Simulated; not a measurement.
Geometry relaxation, with input and output: TiPd3 (part 1 of 2)

- system: TiPd3 (Pm-3m, 4 atoms in the cell)
- method: DFT LDA, scalar-relativistic, plane waves, PAW, no spin polarisation

The structure derives from an entry of the Crystallography Open Database. It belongs to a series of runs on one base structure; here: relaxed at 8 GPa. Figures and captions count atoms from 1; the log counts them from 0 in places.

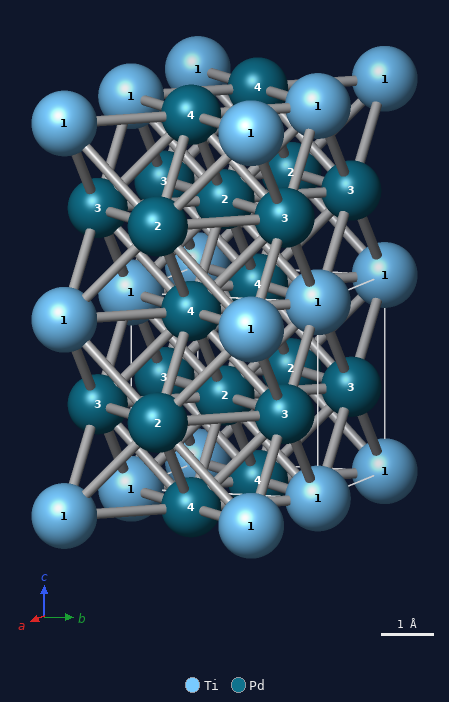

The structure as given in the input (ball-and-stick view of the cell of the calculation, repeated 2 × 1 × 2, seen slightly off an axis; atoms are numbered from 1 in the order of the input). An atom can appear more than once, as a periodic image. Near neighbours in the periodic cell (some may lie outside the picture): Ti has 12 Pd at 2.71 Å; Pd has 8 Pd at 2.71 Å and 4 Ti at 2.71 Å.

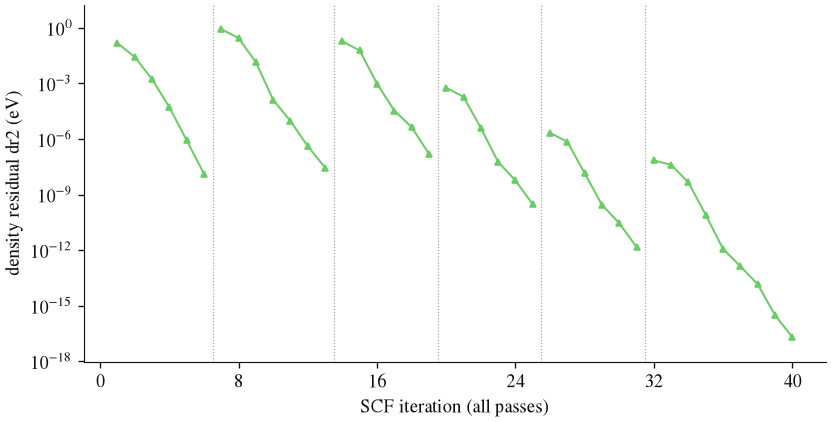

Convergence of the self-consistent field: density residual dr2 against the SCF iteration. The dotted lines part the SCF passes of the relaxation: geometry steps, rejected trials and re-solves on a re-selected basis. The 6 passes take 6 to 9 iterations each, 40 in all.

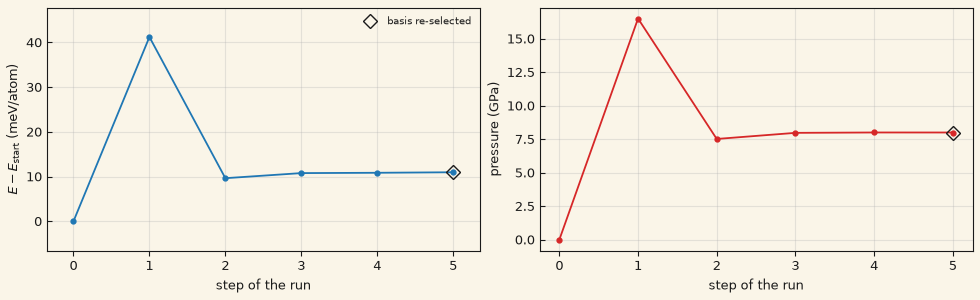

Progress of the relaxation, step by step (the first geometry is step 0 here and step 1 in the log).

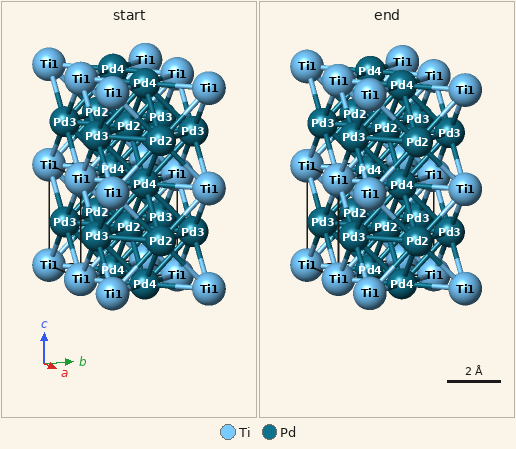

Before (left) and after (right) the relaxation, at one scale (ball-and-stick view of the cell of the calculation, repeated 2 × 1 × 2, seen slightly off an axis). Over 4 geometry steps the energy rises by 10.8 meV per atom. With the target pressure of 8 GPa, the enthalpy E + pV changes by −11.8 meV per atom. All forces vanish by symmetry, so only the cell relaxes. Pressure: 0.00 GPa at the start and 8.00 GPa at the end. No atom moves by more than 0.005 Å relative to the cell. Cell: a = b = c 3.834 → 3.792 Å (−1.1 %). Volume −3.2 %. Distances before and after: Ti1–Pd2 2.711 → 2.682 Å, Pd2–Pd3 2.711 → 2.682 Å. The space group stays Pm-3m (No. 221). A last SCF at the same geometry on a re-selected plane-wave basis shifts the energy by +0.1 meV per atom. (Atoms are counted from 1 in the order of the input.)

The input that produced these results follows, with the program's output.

Input file:
```yaml
crystal:
  lattice:
    - [3.8340184224, 0.0, 0.0]
    - [0.0, 3.8340184224, 0.0]
    - [0.0, 0.0, 3.8340184224]
  atoms:
    - { symbol: Ti, position: [0.0, 0.0, 0.0] }
    - { symbol: Pd, position: [0.0, 0.5, 0.5] }
    - { symbol: Pd, position: [0.5, 0.0, 0.5] }
    - { symbol: Pd, position: [0.5, 0.5, 0.0] }
basis:
  ecutwfc: 420
kpoints:
  mp_grid: { grid: [12, 12, 12] }
hamiltonian:
  xc: lda
scf:
  occupations: { method: fermi_dirac, width: 0.15 }
output:
  forces: true
  stress: true
  eigenvalues: true
relax:
  adjacent_minimum: "off"
  f_tol: 0.001
  max_steps: 60
  cell: { stress_tol: 0.02, p_target: 8.0 }
```

Launch command:
```bash
dft run input.yaml --threads 1 --pin off --max-ram 3072MiB --backend cpu --events-out ev --progress --plain --runs-dir out
```

The program's output:
```
band count auto-derived: 41 (N_el = 66.0; filled up to band 33; 40 by the electrons, moments and atoms)
Engine: dft, aarch64-unknown-linux-gnu
Pseudopotentials: kind: paw
Pseudopotential: Ti, paw, valence charge 12, recommended cutoff 420 eV (normal), Ti.paw
Pseudopotential: Pd, paw, valence charge 18, recommended cutoff 420 eV (normal), Pd.paw
Functional definition: SPW92
  exchange = slater_x
  correlation = pw_c
Crystal: 4 atoms, lattice volume = 56.359 Å³
Basis set: ecut = 420 eV, 1141 PW (Γ)
Bands: 41, of which v1, the nominal top of the filled ones, is band 33 counted from 1 (32 counted from 0)
Symmetry: 48 space group operations
Space group: Pm-3m (ITA 221), of the structure as read, at distance tolerance 3.8e-5 Å
k-points: 84 of 1728
Non-local potential: Ti, projectors of the file, l = 0: 3, l = 1: 2, l = 2: 3, l = 3: 1
Non-local potential: Pd, projectors of the file, l = 0: 2, l = 1: 2, l = 2: 2, l = 3: 1
PAW form: soft (Blöchl's): semilocal exchange-correlation on the pseudo side does not see the compensation charge
PAW frozen core: Ti, regenerated for the run's functional, and the local potential with it (the file was generated under x = pbe(κ = 0.804, μ = 0.2195149727645171), c = pbe(β = 0.06672455060314922))
PAW frozen core: Pd, regenerated for the run's functional, and the local potential with it (the file was generated under x = pbe(κ = 0.804, μ = 0.2195149727645171), c = pbe(β = 0.06672455060314922))
PAW one-centre angular grid: Ti, 590 points (default); XC on 64 Gauss nodes
PAW one-centre angular grid: Pd, 590 points (default); XC on 64 Gauss nodes
Initial density: superposition of atomic densities (neutral atoms: chi_scale 0, normalization atom), corrected by the library's trained network
Initial wavefunctions: pseudopotential atomic-orbital guess
Functional: x = slater, c = lda
SCF iter   1: F=—  HF=-22986.940106 eV  |F-HF|=—  |Δ(HF+E_count)|=         —  Δρ=1.50e-2  dr2=1.51e-1  ethr=1.77e-3  ⟨swp⟩=5.2  Hψ=12500  notcnv=0
preconditioner: auto → Kerker (q_TF=auto, 2.801 Å⁻¹)  [metal: Δε(μ)=0.033 eV  Ē_g=6.453 eV  σ=0.150 eV  W_gap=0.06  n_scr=18 (ndim 8)  ℏωp=28.8 eV  f_vac=0.000  D(μ)=1.31/eV (n_scr^D=6)]
SCF iter   2: F=—  HF=-22986.920526 eV  |F-HF|=—  |Δ(HF+E_count)|=   1.96e-2  Δρ=6.12e-3  dr2=2.70e-2  ethr=2.28e-4  ⟨swp⟩=1.0  Hψ=4116  notcnv=0
SCF iter   3: F=—  HF=-22986.916473 eV  |F-HF|=—  |Δ(HF+E_count)|=   4.05e-3  Δρ=1.35e-3  dr2=1.71e-3  ethr=4.09e-5  ⟨swp⟩=1.2  Hψ=3457  notcnv=0
SCF iter   4: F=—  HF=-22986.916243 eV  |F-HF|=—  |Δ(HF+E_count)|=   2.30e-4  Δρ=2.68e-4  dr2=5.25e-5  ethr=2.59e-6  ⟨swp⟩=1.2  Hψ=3465  notcnv=0
SCF iter   5: F=—  HF=-22986.916241 eV  |F-HF|=—  |Δ(HF+E_count)|=   2.48e-6  Δρ=4.20e-5  dr2=8.62e-7  ethr=7.96e-8  ⟨swp⟩=2.5  Hψ=4834  notcnv=0
SCF iter   6: F=-22986.916241 eV  HF=-22986.916241 eV  |F-HF|=6.41e-9  |Δ(HF+E_count)|=   2.93e-8  Δρ=5.32e-6  dr2=1.33e-8  ethr=1.52e-10  ⟨swp⟩=5.0  Hψ=12403  notcnv=0
SCF 1 converged in 6 iterations: F = -22986.916241 eV  dr2 = 1.33e-8
  greatest PAW one-centre occupation: 0.999 electrons in one spin orbital (limit 2), on the Ti atom at site 0 (counted from 0), in its partial waves of l = 0
relax step   1: F+E_penalty+E_count = -22986.91624085 eV  Δ(F+E_penalty+E_count) = +0.000e0 eV  max|allowed force component| = 2.659e-29 eV/Å  Δτ_max = 0.0000 Å  P = +0.000 GPa  Ω = 56.359 Å³  (6 SCF iters, dr2 threshold 1.00e-7 eV, accepted)
Crystal: 4 atoms, lattice volume = 52.934 Å³
Basis set: ecut = 420 eV, 1021 PW (Γ)
Initial density: handed on by an earlier stage of this run
Initial wavefunctions: those handed on with the density
iter 1 solved again at ethr=1.29e-3 eV; its pass at ethr=3.10e-3 eV (dr2=8.54e-1 eV) is discarded
SCF iter   1: F=—  HF=-22986.833720 eV  |F-HF|=—  |Δ(HF+E_count)|=         —  Δρ=2.89e-2  dr2=8.54e-1  ethr=1.29e-3  ⟨swp⟩=1.0  Hψ=15651  notcnv=0
preconditioner: auto → Kerker (q_TF=auto, 2.830 Å⁻¹)  [metal: Δε(μ)=0.086 eV  Ē_g=6.814 eV  σ=0.150 eV  W_gap=0.14  n_scr=18 (ndim 8)  ℏωp=29.8 eV  f_vac=0.000  D(μ)=1.68/eV (n_scr^D=18)]
SCF iter   2: F=—  HF=-22986.781232 eV  |F-HF|=—  |Δ(HF+E_count)|=   5.25e-2  Δρ=1.59e-2  dr2=2.82e-1  ethr=1.29e-3  ⟨swp⟩=1.3  Hψ=3475  notcnv=0
SCF iter   3: F=—  HF=-22986.752902 eV  |F-HF|=—  |Δ(HF+E_count)|=   2.83e-2  Δρ=3.32e-3  dr2=1.42e-2  ethr=4.27e-4  ⟨swp⟩=1.0  Hψ=3445  notcnv=0
SCF iter   4: F=—  HF=-22986.751396 eV  |F-HF|=—  |Δ(HF+E_count)|=   1.51e-3  Δρ=5.05e-4  dr2=1.32e-4  ethr=2.14e-5  ⟨swp⟩=1.2  Hψ=3701  notcnv=0
SCF iter   5: F=—  HF=-22986.751400 eV  |F-HF|=—  |Δ(HF+E_count)|=   4.27e-6  Δρ=1.35e-4  dr2=9.24e-6  ethr=1.99e-7  ⟨swp⟩=2.0  Hψ=4992  notcnv=0
SCF iter   6: F=—  HF=-22986.751399 eV  |F-HF|=—  |Δ(HF+E_count)|=   1.30e-6  Δρ=2.30e-5  dr2=4.09e-7  ethr=6.06e-10  ⟨swp⟩=3.8  Hψ=13422  notcnv=0
SCF iter   7: F=-22986.751399 eV  HF=-22986.751399 eV  |F-HF|=1.79e-8  |Δ(HF+E_count)|=   1.21e-7  Δρ=5.68e-6  dr2=2.86e-8  ethr=6.06e-10  ⟨swp⟩=4.6  Hψ=11054  notcnv=0
SCF 2 converged in 7 iterations: F = -22986.751399 eV  dr2 = 2.86e-8
relax step   2: F+E_penalty+E_count = -22986.75139866 eV  Δ(F+E_penalty+E_count) = +1.648e-1 eV  max|allowed force component| = 7.152e-29 eV/Å  Δτ_max = 0.0000 Å  P = +16.504 GPa  Ω = 52.934 Å³  energy of the carried Pulay correction = +9.675e-4 eV  (7 SCF iters, dr2 threshold 4.00e-7 eV, accepted)
Crystal: 4 atoms, lattice volume = 54.645 Å³
Basis set: ecut = 420 eV, 1045 PW (Γ)
iter 1 solved again at ethr=2.71e-4 eV; its pass at ethr=3.10e-3 eV (dr2=1.79e-1 eV) is discarded
SCF iter   1: F=—  HF=-22986.899121 eV  |F-HF|=—  |Δ(HF+E_count)|=         —  Δρ=1.31e-2  dr2=1.86e-1  ethr=2.71e-4  ⟨swp⟩=1.0  Hψ=14190  notcnv=0
preconditioner: auto → Kerker (q_TF=auto, 2.816 Å⁻¹)  [metal: Δε(μ)=0.029 eV  Ē_g=6.839 eV  σ=0.150 eV  W_gap=0.05  n_scr=18 (ndim 8)  ℏωp=29.3 eV  f_vac=0.000  D(μ)=1.02/eV (n_scr^D=6)]
SCF iter   2: F=—  HF=-22986.884892 eV  |F-HF|=—  |Δ(HF+E_count)|=   1.42e-2  Δρ=7.11e-3  dr2=6.04e-2  ethr=2.71e-4  ⟨swp⟩=1.0  Hψ=3444  notcnv=0
SCF iter   3: F=—  HF=-22986.877851 eV  |F-HF|=—  |Δ(HF+E_count)|=   7.04e-3  Δρ=8.35e-4  dr2=9.76e-4  ethr=9.15e-5  ⟨swp⟩=1.0  Hψ=3444  notcnv=0
SCF iter   4: F=—  HF=-22986.877743 eV  |F-HF|=—  |Δ(HF+E_count)|=   1.08e-4  Δρ=2.68e-4  dr2=3.46e-5  ethr=1.48e-6  ⟨swp⟩=2.0  Hψ=4587  notcnv=0
SCF iter   5: F=—  HF=-22986.877731 eV  |F-HF|=—  |Δ(HF+E_count)|=   1.22e-5  Δρ=6.35e-5  dr2=4.39e-6  ethr=5.25e-8  ⟨swp⟩=2.0  Hψ=4898  notcnv=0
SCF iter   6: F=-22986.877730 eV  HF=-22986.877730 eV  |F-HF|=9.46e-8  |Δ(HF+E_count)|=   1.01e-6  Δρ=1.47e-5  dr2=1.61e-7  ethr=6.06e-10  ⟨swp⟩=3.2  Hψ=12761  notcnv=0
SCF 3 converged in 6 iterations: F = -22986.877730 eV  dr2 = 1.61e-7
relax step   3: F+E_penalty+E_count = -22986.87772989 eV  Δ(F+E_penalty+E_count) = -1.263e-1 eV  max|allowed force component| = 6.995e-29 eV/Å  Δτ_max = 0.0000 Å  P = +7.517 GPa  Ω = 54.645 Å³  energy of the carried Pulay correction = +4.767e-4 eV  (6 SCF iters, dr2 threshold 4.00e-7 eV, accepted)
Crystal: 4 atoms, lattice volume = 54.550 Å³
iter 1 solved again at ethr=8.78e-7 eV; its pass at ethr=3.10e-3 eV (dr2=5.80e-4 eV) is discarded
SCF iter   1: F=—  HF=-22986.873235 eV  |F-HF|=—  |Δ(HF+E_count)|=         —  Δρ=7.39e-4  dr2=5.85e-4  ethr=8.78e-7  ⟨swp⟩=1.0  Hψ=10566  notcnv=0
preconditioner: auto → Kerker (q_TF=auto, 2.816 Å⁻¹)  [metal: Δε(μ)=0.182 eV  Ē_g=6.747 eV  σ=0.150 eV  W_gap=0.27  n_scr=18 (ndim 8)  ℏωp=29.3 eV  f_vac=0.000  D(μ)=1.17/eV (n_scr^D=6)]
SCF iter   2: F=—  HF=-22986.873198 eV  |F-HF|=—  |Δ(HF+E_count)|=   3.65e-5  Δρ=4.04e-4  dr2=1.91e-4  ethr=8.78e-7  ⟨swp⟩=1.0  Hψ=3444  notcnv=0
SCF iter   3: F=—  HF=-22986.873174 eV  |F-HF|=—  |Δ(HF+E_count)|=   2.39e-5  Δρ=5.35e-5  dr2=4.00e-6  ethr=2.89e-7  ⟨swp⟩=1.0  Hψ=3444  notcnv=0
iter 4 did not close the SCF: its close was put off for the readings that it lacked (scf_convergence_deferred on its scf_iter line)
SCF iter   4: F=-22986.873174 eV  HF=-22986.873174 eV  |F-HF|=2.85e-8  |Δ(HF+E_count)|=   3.90e-7  Δρ=1.20e-5  dr2=5.84e-8  ethr=6.06e-9  ⟨swp⟩=2.0  Hψ=4421  notcnv=0
iter 5 did not close the SCF: its close was put off for the readings that it lacked (scf_convergence_deferred on its scf_iter line)
SCF iter   5: F=-22986.873174 eV  HF=-22986.873174 eV  |F-HF|=4.14e-9  |Δ(HF+E_count)|=   9.07e-9  Δρ=2.47e-6  dr2=5.78e-9  ethr=8.86e-11  ⟨swp⟩=2.0  Hψ=5032  notcnv=0
SCF iter   6: F=-22986.873174 eV  HF=-22986.873174 eV  |F-HF|=2.04e-10  |Δ(HF+E_count)|=   1.24e-9  Δρ=6.31e-7  dr2=2.98e-10  ethr=8.76e-12  ⟨swp⟩=1.0  Hψ=8763  notcnv=0
SCF 4 converged in 6 iterations: F = -22986.873174 eV  dr2 = 2.98e-10
relax step   4: F+E_penalty+E_count = -22986.87317381 eV  Δ(F+E_penalty+E_count) = +4.556e-3 eV  max|allowed force component| = 9.894e-30 eV/Å  Δτ_max = 0.0000 Å  P = +7.972 GPa  Ω = 54.550 Å³  energy of the carried Pulay correction = +5.035e-4 eV  (6 SCF iters, dr2 threshold 4.00e-7 eV, accepted)
Crystal: 4 atoms, lattice volume = 54.544 Å³
iter 1 solved again at ethr=3.23e-9 eV; its pass at ethr=3.10e-3 eV (dr2=2.13e-6 eV) is discarded
```

The LDA cell relaxation behind this (4 atoms in its input) needed 64 s (wall time) on one thread of Arm Neoverse V2, with a peak memory of 0.42 GiB. The host was shared, so the time is rough. The program was a development build.
